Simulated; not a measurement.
**C13H17FTi: one molecule under many settings**

Aim: run C13H17FTi under a spread of inputs, and see what each costs and gives.

Program: an electronic-structure code, Gaussian basis. Level of theory: the settings change from run to run. These are calculated values, not measurements.

## Step 1: The relaxed structure

The geometry comes from an earlier relaxation with PBE0-D4 in a triple-zeta def2 set; it is a stationary point, not always the lowest conformer.

SMILES `C[C@@]12[C@H]3[C@H]4[C@H]5[C@@H]1[Ti]45321678([CH3])([F])[C@@H]2[C@H]1[C@H]6[C@@]7(C)[C@@H]28`, 32 atoms, charge 0, spin multiplicity 1.

Atoms are counted from 1 here; the program's logs count them from 0.

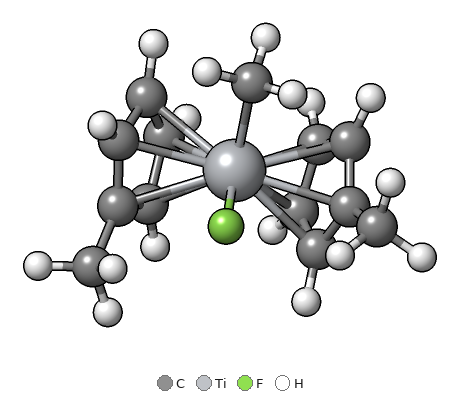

The geometry (carbon grey, titanium light grey, fluorine green, hydrogen white).

## Step 2: PBE/6-31G

Options: coordinates scaled by 0.92, a grid of angular degree 47, D4 dispersion, the search for lower states set to off.

in.yaml

```yaml
crystal:
  periodic: [false, false, false]
  atoms:
    - {symbol: C, position_ang: [-2.960752, 0.196332, -0.955771]}
    - {symbol: C, position_ang: [-1.763785, 0.851283, -1.053678]}
    - {symbol: C, position_ang: [-0.806249, 0.591199, -1.890462]}
    - {symbol: C, position_ang: [0.165598, 1.436093, -1.686416]}
    - {symbol: C, position_ang: [-0.169754, 2.185114, -0.692048]}
    - {symbol: C, position_ang: [-1.353806, 1.816162, -0.298030]}
    - {symbol: Ti, position_ang: [0.049852, 0.138319, 0.058949]}
    - {symbol: C, position_ang: [0.593815, 1.238656, 1.616586]}
    - {symbol: F, position_ang: [-1.184432, -0.640419, 0.884759]}
    - {symbol: C, position_ang: [2.088135, -0.323167, -0.574735]}
    - {symbol: C, position_ang: [1.297771, -1.108836, -1.237211]}
    - {symbol: C, position_ang: [0.724752, -1.902087, -0.390864]}
    - {symbol: C, position_ang: [1.171759, -1.634482, 0.800110]}
    - {symbol: C, position_ang: [0.797104, -2.251410, 1.962825]}
    - {symbol: C, position_ang: [2.010073, -0.653870, 0.677274]}
    - {symbol: H, position_ang: [-3.711972, 0.787920, -1.268884]}
    - {symbol: H, position_ang: [-3.142958, -0.069798, -0.005190]}
    - {symbol: H, position_ang: [-2.966905, -0.634572, -1.518739]}
    - {symbol: H, position_ang: [-0.836888, -0.110931, -2.592818]}
    - {symbol: H, position_ang: [1.015109, 1.483957, -2.197014]}
    - {symbol: H, position_ang: [0.379670, 2.906377, -0.288893]}
    - {symbol: H, position_ang: [-1.848601, 2.185103, 0.480414]}
    - {symbol: H, position_ang: [-0.153825, 1.865363, 1.854436]}
    - {symbol: H, position_ang: [0.738386, 0.611769, 2.389388]}
    - {symbol: H, position_ang: [1.431889, 1.777432, 1.481778]}
    - {symbol: H, position_ang: [2.654616, 0.399600, -0.952349]}
    - {symbol: H, position_ang: [1.146501, -1.094566, -2.217864]}
    - {symbol: H, position_ang: [0.026354, -2.576522, -0.604925]}
    - {symbol: H, position_ang: [1.138671, -1.751489, 2.763313]}
    - {symbol: H, position_ang: [-0.203674, -2.303268, 2.029542]}
    - {symbol: H, position_ang: [1.164359, -3.187209, 2.005035]}
    - {symbol: H, position_ang: [2.509176, -0.228053, 1.421475]}
basis:
  gaussian: {orbitals: 6-31G, final_grid: {core_spheres: 20, valence_spheres: 16, degree: 47}}
hamiltonian: {xc: {name: PBE}, dispersion: d4}
scf: {lower_state_search: off}
```

Started as:

```console
dft run in.yaml --threads 11 --pin off --events-out ev --progress --plain --max-ram 110592MiB --backend cpu
```

The log of the run:

```text
Functional definition: PBE
  name "PBE"
  cite "Perdew, Burke & Ernzerhof, Phys. Rev. Lett. 77, 3865 (1996) doi:10.1103/PhysRevLett.77.3865"
  parent pbe
  parameter kappa = 0.804
  parameter beta = 0.06672455060314922
  exchange = pbe_x(kappa = kappa, mu = beta*pi^2/3)
  correlation = pbe_c(beta = beta)
these checks for a lower state are left out or cut short: stability, starts, cluster_reference, orbital_swaps, neighbouring_geometries, increment
3317 factors; their error is unknown
mean field evaluation 1: about -39512.9259 eV, gradient 1.2e2 eV
mean field evaluation 2: about -39203.7332 eV, gradient 4.4e2 eV
mean field evaluation 4: about -39517.0859 eV, gradient 1.4e2 eV
mean field evaluation 8: about -39551.0866 eV, gradient 4.3e0 eV
mean field evaluation 16: about -39550.9539 eV, gradient 5.2e-2 eV
mean field -39550.95386715 eV, -1453.4707460184 hartree, gradient 4.1e-6 eV, S^2 0.000000; 0 other end points of the search recorded, 0 dependent functions left out
reference -39550.95396327 eV, -1453.4707495508 hartree; 63, 63 occupied and 126, 126 virtual orbitals, 3317 factors
Total energy: -39552.20481268 eV, -1453.5167174187 hartree
Checks for a lower state left out: stability, starts, cluster_reference, orbital_swaps, neighbouring_geometries, increment
```

Run time: 2.9 s. Hardware: 11 threads of AMD EPYC 7R13, shared host.

## Step 3: revPBE0/def2-mTZVPP

in.yaml

```yaml
crystal:
  periodic: [false, false, false]
  atoms:
    - {symbol: C, position_ang: [-3.218209, 0.213405, -1.038882]}
    - {symbol: C, position_ang: [-1.917158, 0.925307, -1.145302]}
    - {symbol: C, position_ang: [-0.876357, 0.642608, -2.054850]}
    - {symbol: C, position_ang: [0.179998, 1.560971, -1.833061]}
    - {symbol: C, position_ang: [-0.184515, 2.375124, -0.752227]}
    - {symbol: C, position_ang: [-1.471528, 1.974089, -0.323946]}
    - {symbol: Ti, position_ang: [0.054187, 0.150346, 0.064075]}
    - {symbol: C, position_ang: [0.645451, 1.346365, 1.757159]}
    - {symbol: F, position_ang: [-1.287426, -0.696107, 0.961695]}
    - {symbol: C, position_ang: [2.269712, -0.351268, -0.624712]}
    - {symbol: C, position_ang: [1.410621, -1.205257, -1.344794]}
    - {symbol: C, position_ang: [0.787774, -2.067485, -0.424852]}
    - {symbol: C, position_ang: [1.273651, -1.776611, 0.869685]}
    - {symbol: C, position_ang: [0.866418, -2.447185, 2.133505]}
    - {symbol: C, position_ang: [2.184862, -0.710728, 0.736167]}
    - {symbol: H, position_ang: [-4.034752, 0.856435, -1.379222]}
    - {symbol: H, position_ang: [-3.416258, -0.075867, -0.005642]}
    - {symbol: H, position_ang: [-3.224896, -0.689752, -1.650803]}
    - {symbol: H, position_ang: [-0.909660, -0.120577, -2.818281]}
    - {symbol: H, position_ang: [1.103379, 1.612996, -2.388059]}
    - {symbol: H, position_ang: [0.412685, 3.159105, -0.314014]}
    - {symbol: H, position_ang: [-2.009349, 2.375112, 0.522190]}
    - {symbol: H, position_ang: [-0.167201, 2.027569, 2.015691]}
    - {symbol: H, position_ang: [0.802593, 0.664966, 2.597161]}
    - {symbol: H, position_ang: [1.556401, 1.931992, 1.610628]}
    - {symbol: H, position_ang: [2.885452, 0.434348, -1.035162]}
    - {symbol: H, position_ang: [1.246197, -1.189746, -2.410722]}
    - {symbol: H, position_ang: [0.028646, -2.800567, -0.657527]}
    - {symbol: H, position_ang: [1.237685, -1.903792, 3.003601]}
    - {symbol: H, position_ang: [-0.221385, -2.503552, 2.206024]}
    - {symbol: H, position_ang: [1.265607, -3.464357, 2.179386]}
    - {symbol: H, position_ang: [2.727366, -0.247884, 1.545082]}
basis:
  gaussian: {orbitals: def2-mTZVPP}
hamiltonian: {xc: {name: revPBE0}}
output: {forces: true}
```

Started as:

```console
dft run in.yaml --threads 11 --pin off --events-out ev --progress --plain --max-ram 110592MiB --backend cuda --devices 0, --max-vram 75GiB
```

The log of the run:

```text
Functional definition: revPBE0
  name "revPBE0"
  cite "Zhang & Yang, Phys. Rev. Lett. 80, 890 (1998) doi:10.1103/PhysRevLett.80.890"
  cite "Adamo & Barone, J. Chem. Phys. 110, 6158 (1999) doi:10.1063/1.478522"
  cite "Perdew, Burke & Ernzerhof, Phys. Rev. Lett. 77, 3865 (1996) doi:10.1103/PhysRevLett.77.3865"
  parameter a = 0.25
  parameter kappa = 1.245
  parameter beta = 0.06672455060314922
  exchange = (1 - a)*pbe_x(kappa = kappa, mu = beta*pi^2/3) + a*exact_x
  correlation = pbe_c(beta = beta)
3645 factors; integrals over basis functions are off by at most 1.3e-3 eV
mean field evaluation 1: about -39558.5697 eV, gradient 1.1e2 eV
mean field evaluation 2: about -39249.0828 eV, gradient 4.9e2 eV
mean field evaluation 4: about -39575.4394 eV, gradient 8.6e1 eV
mean field evaluation 8: about -39587.7158 eV, gradient 1.6e0 eV
mean field evaluation 16: about -39588.4747 eV, gradient 3.2e-3 eV
mean field -39588.47465304 eV, -1454.8496094675 hartree, gradient 3.3e-5 eV, S^2 0.000000; 0 other end points of the search recorded, 0 dependent functions left out
the calculation of the forces begins
reference -39588.47471038 eV, -1454.8496115745 hartree; 63, 63 occupied and 326, 326 virtual orbitals, 3645 factors
Total energy: -39588.47471038 eV, -1454.8496115745 hartree
Atom 0 at    -3.218209     0.213405    -1.038882 Å, force    -0.166197    -0.069700     0.003899 eV/Å
Atom 1 at    -1.917158     0.925307    -1.145302 Å, force    -0.095625     0.031363    -0.056489 eV/Å
Atom 2 at    -0.876357     0.642608    -2.054850 Å, force    -0.041871    -0.100599    -0.200713 eV/Å
Atom 3 at     0.179998     1.560971    -1.833061 Å, force     0.142240     0.083595    -0.168514 eV/Å
Atom 4 at    -0.184515     2.375124    -0.752227 Å, force     0.080320     0.222743     0.026442 eV/Å
Atom 5 at    -1.471528     1.974089    -0.323946 Å, force    -0.136816     0.127573     0.116531 eV/Å
Atom 6 at     0.054187     0.150346     0.064075 Å, force     0.108474     0.084189    -0.048627 eV/Å
Atom 7 at     0.645451     1.346365     1.757159 Å, force     0.036723     0.086296     0.138767 eV/Å
Atom 8 at    -1.287426    -0.696107     0.961695 Å, force    -0.253164    -0.150163     0.192803 eV/Å
Atom 9 at     2.269712    -0.351268    -0.624712 Å, force     0.186814     0.098996    -0.084882 eV/Å
Atom 10 at     1.410621    -1.205257    -1.344794 Å, force     0.043605    -0.074798    -0.226146 eV/Å
Atom 11 at     0.787774    -2.067485    -0.424852 Å, force    -0.086939    -0.213299    -0.061568 eV/Å
Atom 12 at     1.273651    -1.776611     0.869685 Å, force     0.036412    -0.086232     0.035254 eV/Å
Atom 13 at     0.866418    -2.447185     2.133505 Å, force    -0.037602    -0.102869     0.146078 eV/Å
Atom 14 at     2.184862    -0.710728     0.736167 Å, force     0.179947     0.043968     0.144465 eV/Å
Atom 15 at    -4.034752     0.856435    -1.379222 Å, force    -0.035396     0.020363    -0.018423 eV/Å
Atom 16 at    -3.416258    -0.075867    -0.005642 Å, force    -0.027815    -0.008236     0.021271 eV/Å
Atom 17 at    -3.224896    -0.689752    -1.650803 Å, force    -0.015921    -0.033748    -0.021508 eV/Å
Atom 18 at    -0.909660    -0.120577    -2.818281 Å, force    -0.008106    -0.008938    -0.031251 eV/Å
Atom 19 at     1.103379     1.612996    -2.388059 Å, force     0.015426     0.018648    -0.031227 eV/Å
Atom 20 at     0.412685     3.159105    -0.314014 Å, force     0.011728     0.037888     0.000488 eV/Å
Atom 21 at    -2.009349     2.375112     0.522190 Å, force    -0.023117     0.023371     0.012148 eV/Å
Atom 22 at    -0.167201     2.027569     2.015691 Å, force    -0.006417     0.017219     0.038823 eV/Å
Atom 23 at     0.802593     0.664966     2.597161 Å, force    -0.007886     0.012771     0.038783 eV/Å
Atom 24 at     1.556401     1.931992     1.610628 Å, force     0.025555     0.029240     0.010262 eV/Å
Atom 25 at     2.885452     0.434348    -1.035162 Å, force     0.037266     0.013226    -0.011609 eV/Å
Atom 26 at     1.246197    -1.189746    -2.410722 Å, force     0.013367    -0.016581    -0.030829 eV/Å
Atom 27 at     0.028646    -2.800567    -0.657527 Å, force    -0.013515    -0.032249    -0.010299 eV/Å
Atom 28 at     1.237685    -1.903792     3.003601 Å, force     0.010517     0.005426     0.038662 eV/Å
Atom 29 at    -0.221385    -2.503552     2.206024 Å, force    -0.024786    -0.017475     0.016683 eV/Å
Atom 30 at     1.265607    -3.464357     2.179386 Å, force     0.020051    -0.041869     0.008931 eV/Å
Atom 31 at     2.727366    -0.247884     1.545082 Å, force     0.032728    -0.000119     0.011793 eV/Å
Dipole moment:     0.168498    -0.002948    -0.363548 e Å
```

It took 3 s on 1 × H100 with 11 threads of AMD EPYC 7R13, shared host.

Largest force 0.352 eV/Å, dipole 1.92 D.

## Step 4: PBE-QIDH/aug-pcseg-2

Set apart from the defaults: relativity set to none, the search for lower states set to full.

Changes to in.yaml since step 3:

```diff
@@ -36,4 +36,5 @@
 basis:
-  gaussian: {orbitals: def2-mTZVPP}
-hamiltonian: {xc: {name: revPBE0}}
+  gaussian: {orbitals: aug-pcseg-2}
+hamiltonian: {xc: {name: PBE-QIDH}, pseudopotentials: {relativity: none}}
+scf: {lower_state_search: full}
 output: {forces: true}
```

Launched as before.

The log of the run, cut to the lines that bear on the results:

```text
Functional definition: PBE-QIDH
  name "PBE-QIDH"
  cite "Brémond, Sancho-García, Pérez-Jiménez & Adamo, J. Chem. Phys. 141, 031101 (2014) doi:10.1063/1.4890314"
  cite "Perdew, Burke & Ernzerhof, Phys. Rev. Lett. 77, 3865 (1996) doi:10.1103/PhysRevLett.77.3865"
[...]
6599 factors; integrals over basis functions are off by at most 1.2e-3 eV
[...]
mean field -39539.87217981 eV, -1453.0635015199 hartree, gradient 3.8e-6 eV, S^2 0.000000; 3 other end points of the search recorded, 10 dependent functions left out
19 core orbitals not correlated: weight in the atoms' cores, before any rotation towards them, 1.000 or more for the frozen orbitals, at most 0.000 for the correlated occupied ones
reference -39539.87221584 eV, -1453.0635028441 hartree; 44, 44 occupied and 1043, 1043 virtual orbitals, 6599 factors
second order -90.63159137 eV of doubles, -0.00000000 eV of singles
[...]
Atom 22 at    -0.167201     2.027569     2.015691 Å, force     0.110791    -0.096948    -0.055253 eV/Å
Atom 23 at     0.802593     0.664966     2.597161 Å, force    -0.020799     0.073978    -0.131003 eV/Å
Atom 24 at     1.556401     1.931992     1.610628 Å, force    -0.123305    -0.082940     0.017325 eV/Å
Atom 25 at     2.885452     0.434348    -1.035162 Å, force    -0.102714    -0.127723     0.063500 eV/Å
Atom 26 at     1.246197    -1.189746    -2.410722 Å, force     0.022494     0.003650     0.173705 eV/Å
Atom 27 at     0.028646    -2.800567    -0.657527 Å, force     0.120034     0.122205     0.043356 eV/Å
Atom 28 at     1.237685    -1.903792     3.003601 Å, force    -0.062851    -0.080474    -0.159150 eV/Å
Atom 29 at    -0.221385    -2.503552     2.206024 Å, force     0.189177     0.025022    -0.027067 eV/Å
Atom 30 at     1.265607    -3.464357     2.179386 Å, force    -0.064337     0.188590    -0.020707 eV/Å
Atom 31 at     2.727366    -0.247884     1.545082 Å, force    -0.099570    -0.066789    -0.125759 eV/Å
Dipole moment:     0.187157    -0.008097    -0.415979 e Å
```

Run time: 48 s. Hardware: 1 × H100 with 11 threads of AMD EPYC 7R13, shared host; peak host memory 34 GiB.

Largest force 0.309 eV/Å, dipole 2.19 D.

## Step 5: BLYP/aug-cc-pVDZ

Set apart from the defaults: atoms shaken by 0.08 Å.

in.yaml

```yaml
crystal:
  periodic: [false, false, false]
  atoms:
    - {symbol: C, position_ang: [-3.253832, 0.301526, -0.991628]}
    - {symbol: C, position_ang: [-2.050490, 0.855444, -1.057690]}
    - {symbol: C, position_ang: [-0.837498, 0.571880, -2.006400]}
    - {symbol: C, position_ang: [0.232677, 1.488599, -1.741384]}
    - {symbol: C, position_ang: [-0.132633, 2.401414, -0.605689]}
    - {symbol: C, position_ang: [-1.477623, 1.979971, -0.255217]}
    - {symbol: Ti, position_ang: [0.173066, 0.075090, 0.026457]}
    - {symbol: C, position_ang: [0.528522, 1.432298, 1.719077]}
    - {symbol: F, position_ang: [-1.297110, -0.640986, 0.958627]}
    - {symbol: C, position_ang: [2.247384, -0.352885, -0.778815]}
    - {symbol: C, position_ang: [1.322435, -1.126592, -1.327952]}
    - {symbol: C, position_ang: [0.843993, -1.858115, -0.295407]}
    - {symbol: C, position_ang: [1.277377, -1.715974, 0.865634]}
    - {symbol: C, position_ang: [0.771462, -2.489809, 2.167863]}
    - {symbol: C, position_ang: [2.112868, -0.799217, 0.729332]}
    - {symbol: H, position_ang: [-4.124734, 0.871670, -1.422447]}
    - {symbol: H, position_ang: [-3.415836, -0.015908, 0.062150]}
    - {symbol: H, position_ang: [-3.135559, -0.622366, -1.539250]}
    - {symbol: H, position_ang: [-1.061081, -0.090212, -2.914699]}
    - {symbol: H, position_ang: [1.148798, 1.671609, -2.358286]}
    - {symbol: H, position_ang: [0.352748, 3.118609, -0.377674]}
    - {symbol: H, position_ang: [-2.009654, 2.353935, 0.615123]}
    - {symbol: H, position_ang: [-0.109774, 2.013243, 1.872709]}
    - {symbol: H, position_ang: [0.620688, 0.528790, 2.531420]}
    - {symbol: H, position_ang: [1.589128, 1.867725, 1.478248]}
    - {symbol: H, position_ang: [2.887871, 0.425841, -0.977045]}
    - {symbol: H, position_ang: [1.210981, -1.206396, -2.462153]}
    - {symbol: H, position_ang: [0.007328, -2.871716, -0.671804]}
    - {symbol: H, position_ang: [1.183601, -1.958356, 2.952581]}
    - {symbol: H, position_ang: [-0.169567, -2.455846, 2.270506]}
    - {symbol: H, position_ang: [1.291723, -3.729274, 2.157594]}
    - {symbol: H, position_ang: [2.689050, -0.282993, 1.574216]}
basis:
  gaussian: {orbitals: aug-cc-pVDZ}
hamiltonian: {xc: {name: BLYP}}
output: {forces: true}
```

Launched as before.

The log of the run, cut to the lines that bear on the results:

```text
Functional definition: BLYP
  name "BLYP"
  cite "Becke, Phys. Rev. A 38, 3098 (1988) doi:10.1103/PhysRevA.38.3098"
  cite "Lee, Yang & Parr, Phys. Rev. B 37, 785 (1988) doi:10.1103/PhysRevB.37.785"
[...]
4790 factors; their error is unknown
[...]
mean field -39578.43441140 eV, -1454.4806373926 hartree, gradient 1.7e-5 eV, S^2 0.000000; 0 other end points of the search recorded, 0 dependent functions left out
[...]
reference -39578.43517587 eV, -1454.4806654863 hartree; 63, 63 occupied and 471, 471 virtual orbitals, 4790 factors
Total energy: -39578.43517587 eV, -1454.4806654863 hartree
Atom 0 at    -3.253832     0.301526    -0.991628 Å, force    -5.698995    -3.281446     0.725377 eV/Å
Atom 1 at    -2.050490     0.855444    -1.057690 Å, force    11.178853     6.644623    -1.374623 eV/Å
Atom 2 at    -0.837498     0.571880    -2.006400 Å, force    -3.158977    -0.332614     0.138940 eV/Å
[...]
Atom 22 at    -0.109774     2.013243     1.872709 Å, force   -10.277029     9.478835     2.674143 eV/Å
Atom 23 at     0.620688     0.528790     2.531420 Å, force    -0.146192     2.348934    -1.290662 eV/Å
Atom 24 at     1.589128     1.867725     1.478248 Å, force    -1.619465    -0.375451     0.936878 eV/Å
Atom 25 at     2.887871     0.425841    -0.977045 Å, force     1.454699     1.880645    -1.193056 eV/Å
Atom 26 at     1.210981    -1.206396    -2.462153 Å, force    -0.493771    -0.214897     1.606641 eV/Å
Atom 27 at     0.007328    -2.871716    -0.671804 Å, force     2.034982     2.981018     1.309848 eV/Å
Atom 28 at     1.183601    -1.958356     2.952581 Å, force     1.337969     0.923412     2.319422 eV/Å
Atom 29 at    -0.169567    -2.455846     2.270506 Å, force    -7.881193    -0.304381     0.327899 eV/Å
Atom 30 at     1.291723    -3.729274     2.157594 Å, force    -1.688587     3.570438     0.045133 eV/Å
Atom 31 at     2.689050    -0.282993     1.574216 Å, force    -0.534108    -0.554676    -1.129688 eV/Å
Dipole moment:     0.183243     0.004671    -0.435247 e Å
```

Wall time 6.5 s (1 × H100 with 11 threads of AMD EPYC 7R13, shared host).

Largest force 18.185 eV/Å, dipole 2.27 D.

## Step 6: B3LYP5/def2-mTZVP

Set apart from the defaults: charge +1, multiplicity 2.

in.yaml

```yaml
crystal:
  periodic: [false, false, false]
  atoms:
    - {symbol: C, position_ang: [-3.218209, 0.213405, -1.038882]}
    - {symbol: C, position_ang: [-1.917158, 0.925307, -1.145302]}
    - {symbol: C, position_ang: [-0.876357, 0.642608, -2.054850]}
    - {symbol: C, position_ang: [0.179998, 1.560971, -1.833061]}
    - {symbol: C, position_ang: [-0.184515, 2.375124, -0.752227]}
    - {symbol: C, position_ang: [-1.471528, 1.974089, -0.323946]}
    - {symbol: Ti, position_ang: [0.054187, 0.150346, 0.064075]}
    - {symbol: C, position_ang: [0.645451, 1.346365, 1.757159]}
    - {symbol: F, position_ang: [-1.287426, -0.696107, 0.961695]}
    - {symbol: C, position_ang: [2.269712, -0.351268, -0.624712]}
    - {symbol: C, position_ang: [1.410621, -1.205257, -1.344794]}
    - {symbol: C, position_ang: [0.787774, -2.067485, -0.424852]}
    - {symbol: C, position_ang: [1.273651, -1.776611, 0.869685]}
    - {symbol: C, position_ang: [0.866418, -2.447185, 2.133505]}
    - {symbol: C, position_ang: [2.184862, -0.710728, 0.736167]}
    - {symbol: H, position_ang: [-4.034752, 0.856435, -1.379222]}
    - {symbol: H, position_ang: [-3.416258, -0.075867, -0.005642]}
    - {symbol: H, position_ang: [-3.224896, -0.689752, -1.650803]}
    - {symbol: H, position_ang: [-0.909660, -0.120577, -2.818281]}
    - {symbol: H, position_ang: [1.103379, 1.612996, -2.388059]}
    - {symbol: H, position_ang: [0.412685, 3.159105, -0.314014]}
    - {symbol: H, position_ang: [-2.009349, 2.375112, 0.522190]}
    - {symbol: H, position_ang: [-0.167201, 2.027569, 2.015691]}
    - {symbol: H, position_ang: [0.802593, 0.664966, 2.597161]}
    - {symbol: H, position_ang: [1.556401, 1.931992, 1.610628]}
    - {symbol: H, position_ang: [2.885452, 0.434348, -1.035162]}
    - {symbol: H, position_ang: [1.246197, -1.189746, -2.410722]}
    - {symbol: H, position_ang: [0.028646, -2.800567, -0.657527]}
    - {symbol: H, position_ang: [1.237685, -1.903792, 3.003601]}
    - {symbol: H, position_ang: [-0.221385, -2.503552, 2.206024]}
    - {symbol: H, position_ang: [1.265607, -3.464357, 2.179386]}
    - {symbol: H, position_ang: [2.727366, -0.247884, 1.545082]}
basis:
  gaussian: {orbitals: def2-mTZVP}
total_charge: 1
magnetization: {spin_polarized: true, initial_magnetization: 1}
hamiltonian: {xc: {name: B3LYP5}}
```

Same command.

The log of the run, cut to the lines that bear on the results:

```text
Functional definition: B3LYP5
  name "B3LYP5"
  cite "Stephens, Devlin, Chabalowski & Frisch, J. Phys. Chem. 98, 11623 (1994) doi:10.1021/j100096a001"
  cite "Becke, Phys. Rev. A 38, 3098 (1988) doi:10.1103/PhysRevA.38.3098"
  cite "Lee, Yang & Parr, Phys. Rev. B 37, 785 (1988) doi:10.1103/PhysRevB.37.785"
  cite "Vosko, Wilk & Nusair, Can. J. Phys. 58, 1200 (1980) doi:10.1139/p80-159"
[...]
3674 factors; their error is unknown
[...]
mean field -39578.12785202 eV, -1454.4693715433 hartree, gradient 2.0e-5 eV, S^2 0.761033; 8 other end points of the search recorded, 0 dependent functions left out
reference -39578.12825119 eV, -1454.4693862124 hartree; 63, 62 occupied and 287, 288 virtual orbitals, 3674 factors
Total energy: -39578.12825119 eV, -1454.4693862124 hartree
```

Run time: 6 s. Hardware: 1 × H100 with 11 threads of AMD EPYC 7R13, shared host.

⟨S²⟩ 0.761.

(Continued in part 2 of 2.)
